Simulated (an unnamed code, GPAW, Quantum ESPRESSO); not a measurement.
# The (100) face of CsCl-type TiAl (slab Ti2Al3): surface electronic structure, part 6 of 7

How far below the vacuum do the levels of the (100) face of CsCl-type TiAl (slab Ti2Al3) lie, and where along the normal do they sit?

unnamed code, Quantum ESPRESSO 7.5 and GPAW 26.7.0; DFT, LDA, plane-wave PAW, default files, scalar-relativistic (the session's first sound run).

So far, work function, upper face (eV): step 3 (relaxation, LDA) 3.52; step 4 (layer-resolved bands, DOS and potential, LDA) 3.53; step 6 (Quantum ESPRESSO: planar potential) 3.54.

## (9) GPAW, plane waves

This step: DFT, LDA, PAW datasets of GPAW, plane waves, scalar-relativistic (GPAW 26.7.0).

GPAW, with its own PAW datasets and plane waves, is a further check on the main run's cell.

The input, run.py:

```python
import json
import numpy as np
from ase import Atoms
from ase.parallel import paropen
from gpaw import GPAW, PW, FermiDirac, Mixer, MixerDif, setup_paths

atoms = Atoms(['Al', 'Ti', 'Al', 'Ti', 'Al'],
              cell=[[3.179064, 0.0, 0.0], [0.0, 3.179064, 0.0], [0.0, 0.0, 20.358128]],
              scaled_positions=[[0.5, 0.5, 0.643862], [1.0, 1.0, 0.574775], [0.5, 0.5, 0.5], [1.0, 1.0, 0.425225], [0.5, 0.5, 0.356138]],
              pbc=(True, True, True))
params = dict(mode=PW(420),
              xc='LDA',
              kpts={'size': (12, 12, 1), 'gamma': True},
              occupations=FermiDirac(0.05),
              nbands=-8,
              maxiter=200,
              txt='gs.txt',
              mixer=Mixer(0.05, 8, 80))
atoms.calc = calc = GPAW(**params)
atoms.get_potential_energy()
ef = calc.get_fermi_level()
nk, ns = len(calc.get_ibz_k_points()), calc.get_number_of_spins()
out = dict(free=atoms.get_potential_energy(force_consistent=True), ef=ef, nel=calc.get_number_of_electrons(), cell=atoms.cell[:], frac=atoms.get_scaled_positions(wrap=False),
           eig=[[calc.get_eigenvalues(k, s) for k in range(nk)] for s in range(ns)], forces=atoms.get_forces(apply_constraint=False))
out['v'] = calc.get_electrostatic_potential().mean(axis=(0, 1))
out['site_potential'] = calc.get_atomic_electrostatic_potentials()
dos = calc.dos(shift_fermi_level=False)
e = ef + np.arange(-30, 12, 0.05)
out['e'], out['dos'] = e - ef, dos.raw_dos(e, width=0.15)
kpts = [[0.5, 0.5, 0.0], [0.475, 0.475, 0.0], [0.45, 0.45, 0.0], [0.425, 0.425, 0.0], ..., [0.5, 0.464286, 0.0]]  # list cut here
bands = calc.fixed_density(kpts=kpts, symmetry='off', txt='bands.txt', convergence={'bands': -2})
out['band_e'] = [[bands.get_eigenvalues(k, s) for k in range(len(kpts))] for s in range(ns)]
bands.write('bands.gpw', mode='all')
with paropen('out.json', 'w') as f:
    json.dump(out, f, default=lambda a: a.tolist())
```

Command:

```
$ OMP_NUM_THREADS=1 mpirun -n 8 gpaw python run.py > run.log
```

Numbers of over 12 decimals in the logs are rounded to 6 here.

Output:

```text
__  _  _
 | _ |_)|_||  |
 |__||  | ||/\| - 26.7.0

units:  Angstrom and eV
cores:  8
OpenMP: True

Versions:

Paths:

Git-hashes:

OMP_NUM_THREADS: 1

Environment variables:
  GPAW_CPUPY:          False
  GPAW_DEBUG:          False
  GPAW_MPI_BACKEND:    cgpaw
  GPAW_MPI_OPTIONS:    None
  GPAW_NO_C_EXTENSION: False
  GPAW_NO_GPU_MPI:     False
  GPAW_TRACE:          False
  GPAW_USE_GPUS:       False

Input parameters:
  mode=PW(ecut=420.0),
  kpts=MonkhorstPack(size=(12, 12, 1), gamma=True),
  maxiter=200,
  mixer=Pulay(name='pulay', nmaxold=8, beta=0.05, weight=80, sigma=0.015, g_ss=None),
  nbands=-8,
  occupations=Occupations(name='fermi-dirac', width=0.05, fixmagmom=False),
  xc=XC(name='LDA')

Diagonalizing LCAO Hamiltonian
Converting LCAO to pw mode
   .-------.
  /|       |
 * |       |
 | |       |
 | |       |
 | |       |
 | |       |
 | |       |
 | |       |
 | |       |
 | |  Al   |
 | |       |
 | |       |
 Ti|  Al   |
 | |       |
 | |       |
 Ti|       |
 | |  Al   |
 | |       |
 | |       |
 | |       |
 | |       |
 | |       |
 | |       |
 | |       |
 | .-------.
 |/       /
 *-------*

Atoms  # Å, Bohr magnetons
|   | symbol |        x |        y |         z |    initial magnetic moments |
|---|--------|----------|----------|-----------|-----------------------------|
| 0 |     Al | 1.589532 | 1.589532 | 13.107825 | ( 0.0000,  0.0000,  0.0000) |
| 1 |     Ti | 3.179064 | 3.179064 | 11.701343 | ( 0.0000,  0.0000,  0.0000) |
| 2 |     Al | 1.589532 | 1.589532 | 10.179064 | ( 0.0000,  0.0000,  0.0000) |
| 3 |     Ti | 3.179064 | 3.179064 |  8.656785 | ( 0.0000,  0.0000,  0.0000) |
| 4 |     Al | 1.589532 | 1.589532 |  7.250303 | ( 0.0000,  0.0000,  0.0000) |

Unit cell  # Å
| periodic |        x |        y |         z |   lengths |    angles |
|----------|----------|----------|-----------|-----------|-----------|
|      yes | 3.179064 | 0.000000 |  0.000000 |  3.179064 | 90.000000 |
|      yes | 0.000000 | 3.179064 |  0.000000 |  3.179064 | 90.000000 |
|      yes | 0.000000 | 0.000000 | 20.358128 | 20.358128 | 90.000000 |

Number of symmetries: 16
Symmetry operations  # r_c * U_cc + t_c -> r_c
|    | kind |            matrix            |
|----|------|------------------------------|
|  0 |  E   |  1, 0, 0,  0, 1, 0,  0, 0, 1 |
|  1 |  σ   |  1, 0, 0,  0, 1, 0,  0, 0,-1 |
|  2 |  σ   |  1, 0, 0,  0,-1, 0,  0, 0, 1 |
|  3 |  C2  |  1, 0, 0,  0,-1, 0,  0, 0,-1 |
|  4 |  σ   |  0, 1, 0,  1, 0, 0,  0, 0, 1 |
|  5 |  C2  |  0, 1, 0,  1, 0, 0,  0, 0,-1 |
|  6 |  C4  |  0, 1, 0, -1, 0, 0,  0, 0, 1 |
|  7 |  S4  |  0, 1, 0, -1, 0, 0,  0, 0,-1 |
|  8 |  C4  |  0,-1, 0,  1, 0, 0,  0, 0, 1 |
|  9 |  S4  |  0,-1, 0,  1, 0, 0,  0, 0,-1 |
| 10 |  σ   |  0,-1, 0, -1, 0, 0,  0, 0, 1 |
| 11 |  C2  |  0,-1, 0, -1, 0, 0,  0, 0,-1 |
| 12 |  σ   | -1, 0, 0,  0, 1, 0,  0, 0, 1 |
| 13 |  C2  | -1, 0, 0,  0, 1, 0,  0, 0,-1 |
| 14 |  C2  | -1, 0, 0,  0,-1, 0,  0, 0, 1 |
| 15 |  i   | -1, 0, 0,  0,-1, 0,  0, 0,-1 |

BZ-sampling:
  Number of BZ points: 144
  Number of IBZ points: 28

  Monkhorst-Pack size: [12, 12, 1]
  Monkhorst-Pack shift: [0.041667, 0.041667, 0.0]

K-points  # in reciprocal-cell coordinates
|     |                                coordinates |     weight |
|-----|--------------------------------------------|------------|
|   0 | ( -0.00000000,  -0.00000000,   0.00000000) | 0.00694444 |
|   1 | (  0.08333333,  -0.00000000,   0.00000000) | 0.02777778 |
|   2 | (  0.08333333,   0.08333333,   0.00000000) | 0.02777778 |
|   3 | (  0.16666667,  -0.00000000,   0.00000000) | 0.02777778 |
|   4 | (  0.16666667,   0.08333333,   0.00000000) | 0.05555556 |
|   5 | (  0.16666667,   0.16666667,   0.00000000) | 0.02777778 |
|   6 | (  0.25000000,  -0.00000000,   0.00000000) | 0.02777778 |
|   7 | (  0.25000000,   0.08333333,   0.00000000) | 0.05555556 |
|   8 | (  0.25000000,   0.16666667,   0.00000000) | 0.05555556 |
|   9 | (  0.25000000,   0.25000000,   0.00000000) | 0.02777778 |
| ... |                                            |            |
|  27 | (  0.50000000,   0.50000000,   0.00000000) | 0.00694444 |

Plane wave coefficients: 4059
Cutoff: 420.0 eV

Spin-components: 1 (collinear spins)
Bands:           24
Projectors:      27
Spin-degeneracy: 2
Datatype:        complex128

  Storage: CPU
  Wave functions: 43_405_824 bytes (5_425_728 per core)
  Projectors: 45_214_400 bytes (5_651_800 per core)

Parallelization:
  kpt:    4
  domain: 2
  band:   1

Density:
  Valence electrons: 33.0
  Components: 1
  Grid points: [16 16 98]
  Charge: 0.0  # |e|

Potential:
  Grid points: [16 16 98]

species:
  Al:
    name:    Aluminium
    Z:       13.0
    valence: 3
    core:    10
    charge:  0.0  # [|e|]
    file:    Al.LDA.gz
    compensation charges:
      type: gauss
      rc: 0.34  # [Å]
      lmax: 2
    cutoffs:
      filter: 1.91  # [Å]
      core: 2.36  # [Å]
    projectors
    | kind |    occ | energy [eV] | rcut [Å] |
    |------|--------|-------------|----------|
    |   3s |  2.000 |      -7.830 |    1.085 |
    |   3p |  1.000 |      -2.783 |    1.085 |
    |    s |        |      19.382 |    1.085 |
    |    p |        |      24.428 |    1.085 |
    |    d |        |       0.000 |    1.085 |

    Using partial waves for Al as LCAO basis

  Ti:
    name:    Titanium
    Z:       22.0
    valence: 12
    core:    10
    charge:  0.0  # [|e|]
    file:    Ti.LDA.gz
    compensation charges:
      type: gauss
      rc: 0.38  # [Å]
      lmax: 2
    cutoffs:
      filter: 2.23  # [Å]
      core: 1.02  # [Å]
    projectors
    | kind |    occ | energy [eV] | rcut [Å] |
    |------|--------|-------------|----------|
    |   3s |  2.000 |     -62.257 |    1.270 |
    |   4s |  2.000 |      -4.593 |    1.270 |
    |   3p |  6.000 |     -38.791 |    1.058 |
    |   4p |  0.000 |      -1.536 |    1.058 |
    |   3d |  2.000 |      -4.463 |    1.058 |
    |    d |        |      22.748 |    1.058 |

    Using partial waves for Ti as LCAO basis

Reference energy: -66083.162041  # eV

eigensolver:
  PPCG
  Converge bands: occupied
  niter=2

density mixing:
  Pulay-Mixer
  Linear mixing parameters: 0.05
  Old densities: 8
  Fourier metric: weight=80, sigma=0.015

occupation numbers:
  Fermi-Dirac:
    width: 0.0500  # eV

poisson solver:
  ecut: 3360.0  # eV

xc functional:
  name: None

convergence criteria:
- Maximum [total energy] change in last 3 cyles: 0.0005 eV / valence electron
- Maximum integral of absolute [dens]ity change: 0.0001 electrons / valence electron
- Maximum integral of absolute [eigenst]ate change: 4e-08 eV^2 / valence electron
maximum number of iterations: 200

SCF iterations
|iter     |      energy | eigst |  dens |
|---------|-------------|-------|-------|
|iter:   1|  -28.829528 | +0.40 |       |
|iter:   2|  -28.157078 | -1.16 | -1.05 |
|iter:   3|  -27.546741 | -1.06 | -1.09 |
|iter:   4|  -27.263351 | -1.38 | -1.19 |
|iter:   5|  -27.156778 | -1.36 | -1.38 |
|iter:   6|  -27.130041 | -1.98 | -1.64 |
|iter:   7|  -27.132364 | -2.57 | -1.74 |
|iter:   8|  -27.129475c| -2.92 | -2.15 |
|iter:   9|  -27.129137c| -2.86 | -2.20 |
|iter:  10|  -27.130332c| -3.10 | -2.58 |
|iter:  11|  -27.128560c| -3.12 | -2.50 |
|iter:  12|  -27.128586c| -4.66 | -3.24 |
|iter:  13|  -27.128592c| -4.54 | -3.32 |
|iter:  14|  -27.128569c| -4.66 | -3.36 |
|iter:  15|  -27.128561c| -5.70 | -3.78 |
|iter:  16|  -27.128561c| -5.73 | -4.15c|
|iter:  17|  -27.128561c| -6.18 | -3.94 |
|iter:  18|  -27.128561c| -6.62 | -4.49c|
|iter:  19|  -27.128561c| -7.43c| -4.91c|

Converged in 19 steps
Energy contributions relative to reference atoms: (reference = -66083.162041)

Energy contributions:
  Kinetic:          28.934048
  Coulomb:         -21.421910
  Zero:             -0.062102
  External:          0.000000
  Xc:              -34.553574
  Entropy:          -0.050048
  Spinorbit:         0.000000
  ----------------------------
  Free energy:     -27.153585
  Extrapolated:    -27.128561

dipole moment: (-20.254971, -20.254971, -0.000014)  # |e|*Ang

Fermi level: 0.974
Eigenvalues  # (at kpt = [-0.000, -0.000, 0.000])
| band index |      eig [eV] | occ [0-2] |
|------------|---------------|-----------|
|          0 |       -55.175 |     2.000 |
|        ... |               |           |
|          7 |       -31.690 |     2.000 |
|          8 |        -8.001 |     2.000 |
|          9 |        -6.678 |     2.000 |
|         10 |        -4.854 |     2.000 |
|         11 |        -2.612 |     2.000 |
|         12 |        -1.008 |     2.000 |
|         13 |        -0.376 |     2.000 |
|         14 |         0.143 |     2.000 |
|         15 |         1.357 |     0.001 |
|         16 |         1.357 |     0.001 |
|         17 |         2.045 |     0.000 |
|         18 |         2.279 |     0.000 |
|         19 |         2.279 |     0.000 |
|         20 |         2.342 |     0.000 |
|         21 |         2.761 |     0.000 |
|         22 |         2.900 |     0.000 |
|         23 |         4.386 |     0.000 |

No gap
No difference between direct/indirect transitions

Forces  # eV/Ang
|        x |        y |        z |
|----------|----------|----------|
| -0.00000 | -0.00000 |  0.02958 |  # Al   0
|  0.00000 | -0.00000 |  0.01300 |  # Ti   1
| -0.00000 | -0.00000 |  0.00000 |  # Al   2
|  0.00000 | -0.00000 | -0.01300 |  # Ti   3
| -0.00000 | -0.00000 | -0.02958 |  # Al   4

```

This step gave:

```
free energy               : -27.15 eV
Fermi energy              : 0.9735 eV
work function, upper face : 3.527 eV
work function, lower face : 3.527 eV
DOS at the Fermi level    : 5.898 states/eV/cell
```

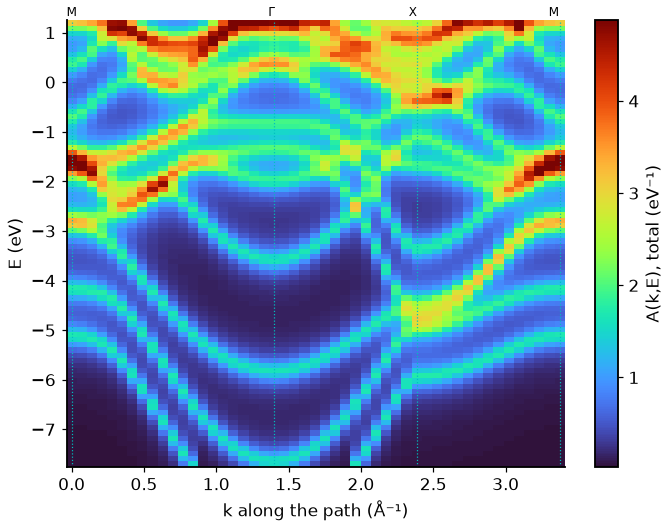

A(k,E), total over k along the path and E. Zero: Fermi level.

Peaks of A(k,E) at the labelled points: for each region the eleven nearest the zero at most, each over 6 % of that point's highest, and the highest may be left out; weight and spread sum the levels within three half widths or 0.3 eV, so near peaks share levels. Peaks of the spectral function, the first 40 of 69 rows:

| point | weight on | E (eV) | A (1/eV) | weight near the peak | rms spread of levels (eV) |
| --- | --- | --- | --- | --- | --- |
| M | total | -5.12 | 1.716 | 1 | 0 |
| M | total | -4.18 | 1.783 | 1 | 0 |
| M | total | -2.82 | 3.438 | 2 | 0 |
| M | total | -1.62 | 5.021 | 4 | 0.114 |
| M | total | -0.7 | 2.028 | 1 | 0 |
| M | total | 0.38 | 1.941 | 1 | 0 |
| M | total | 1.28 | 3.441 | 4 | 0.279 |
| M | top | -5.12 | 0.554 | 0.32 | 0 |
| M | top | -4.18 | 0.725 | 0.422 | 0 |
| M | top | -2.82 | 0.493 | 0.241 | 0 |
| M | top | -1.66 | 2.258 | 1.83 | 0.114 |
| M | top | -0.7 | 0.466 | 0.178 | 0 |
| M | top | 0.38 | 0.741 | 0.385 | 0 |
| M | top | 1.28 | 1.475 | 1.416 | 0.27 |
| M | middle | -5.12 | 0.607 | 0.36 | 0 |
| M | middle | -4.18 | 0.333 | 0.155 | 0 |
| M | middle | -2.82 | 2.452 | 1.517 | 0 |
| M | middle | -1.52 | 0.599 | 0.34 | 0.096 |
| M | middle | -0.68 | 1.098 | 0.643 | 0 |
| M | middle | 0.38 | 0.459 | 0.229 | 0 |
| Γ | total | -7.66 | 1.622 | 1 | 0 |
| Γ | total | -5.82 | 1.64 | 1 | 0 |
| Γ | total | -3.58 | 1.673 | 1 | 0 |
| Γ | total | -1.98 | 1.866 | 1 | 0 |
| Γ | total | -1.34 | 2.045 | 2 | 0.26 |
| Γ | total | -0.84 | 2.01 | 2 | 0.26 |
| Γ | total | 0.38 | 3.622 | 2 | 0 |
| Γ | top | -7.66 | 0.741 | 0.459 | 0 |
| Γ | top | -5.82 | 0.57 | 0.346 | 0 |
| Γ | top | -3.58 | 0.666 | 0.4 | 0 |
| Γ | top | -1.98 | 0.654 | 0.348 | 0 |
| Γ | top | -1.34 | 0.735 | 0.768 | 0.259 |
| Γ | top | -0.84 | 0.8 | 0.768 | 0.259 |
| Γ | top | 0.4 | 0.919 | 0.466 | 0 |
| Γ | middle | -7.66 | 0.14 | 0.082 | 0 |
| Γ | middle | -5.82 | 0.501 | 0.309 | 0 |
| Γ | middle | -3.58 | 0.342 | 0.2 | 0 |
| Γ | middle | -1.98 | 0.557 | 0.304 | 0 |
| Γ | middle | -1.34 | 0.575 | 0.464 | 0.251 |
| Γ | middle | -0.84 | 0.41 | 0.464 | 0.251 |

The planar mean, electrostatic potential oscillates, so the rows of the table below give means over windows of 1.56 Å about each position, cut where the curve ends. Its maxima inside the range that stand out by 2 % of the span (Å: eV): 7.9: -6.46, 9.5: -5.26, 10.9: -5.26, 12.5: -6.46. Its minima: 7.3: -10.4, 8.6: -14.1, 10.2: -10.2, 11.7: -14.1, 13.1: -10.4.

From the Fermi level. The planar mean, electrostatic potential by z; means over each step:

| z (Å) | planar mean, electrostatic potential (eV) |
| --- | --- |
| 0.78 | 3.53 |
| 2.34 | 3.53 |
| 3.90 | 3.51 |
| 5.46 | 2.81 |
| 7.02 | -6.06 |
| 8.58 | -9.83 |
| 10.14 | -7.41 |
| 11.70 | -9.77 |
| 13.26 | -6.42 |
| 14.82 | 2.67 |
| 16.38 | 3.51 |
| 17.94 | 3.53 |
| 19.50 | 3.53 |

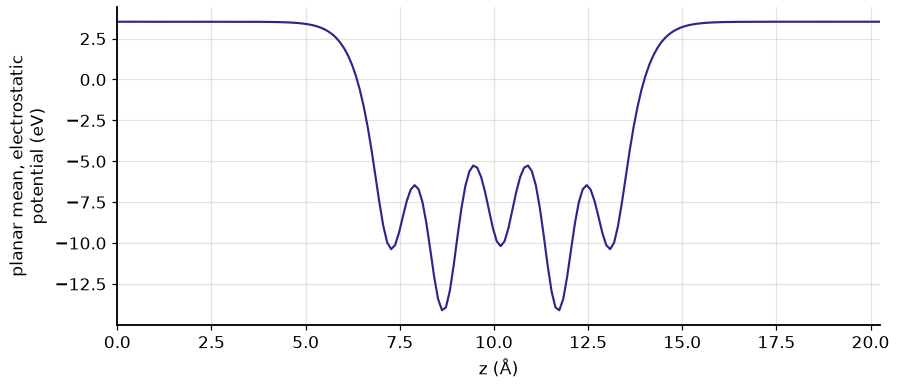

Planar mean, electrostatic potential, plotted against z.

The DOS has structure finer than the step of the table below, so its rows give means over 0.5 eV, whole bins alone (the curve runs from -10.2 to 1.05 eV). Peaks (eV: height): -5.35: 2.27, -2.85: 2.61, -1.55: 5.83, 0.05: 5.95, 0.75: 6.98.

Table of DOS by E, zero at the Fermi level; means over each step:

| E (eV) | DOS (states/eV/cell) |
| --- | --- |
| -9.5 | 2.0e-4 |
| -9.0 | 0.182 |
| -8.5 | 0.406 |
| -8.0 | 0.462 |
| -7.5 | 0.734 |
| -7.0 | 0.916 |
| -6.5 | 1.10 |
| -6.0 | 1.41 |
| -5.5 | 1.87 |
| -5.0 | 1.82 |
| -4.5 | 1.94 |
| -4.0 | 1.27 |
| -3.5 | 1.20 |
| -3.0 | 2.09 |
| -2.5 | 2.07 |
| -2.0 | 4.47 |
| -1.5 | 5.21 |
| -1.0 | 2.95 |
| -0.5 | 1.86 |
| 0.0 | 4.67 |
| 0.5 | 5.53 |

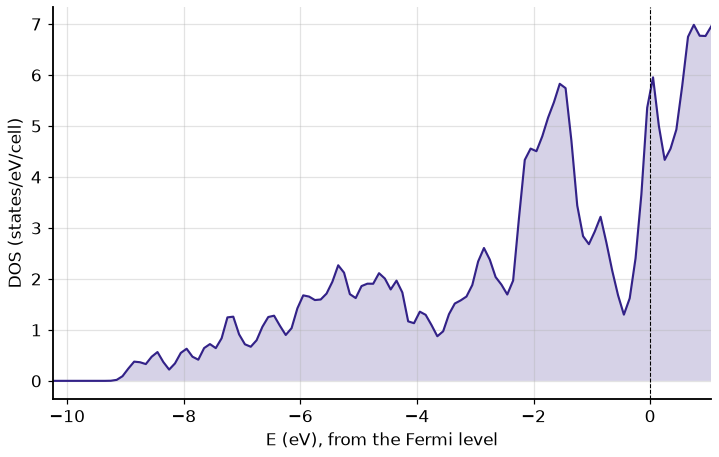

DOS, plotted against E.

Levels are drawn here with a half width of 0.2 eV, so heights of A(k,E) don't compare between steps with other widths.

(Continued in part 7 of 7.)

[Logs are printed without paths, hosts, clocks, repeated set-up lines and the standing remarks that a program may print on its own settings, such as how far it seeks lower states.]

[Hosts, paths, dates, database ids (printed as entryN), source tags and the programs' standing remarks are cut or masked in the printed files.]

[Maps of the electrostatic potential energy from the unnamed code leave out the sawtooth potential of an applied field or a dipole correction, so their vacuum need not be flat; work functions include it.]
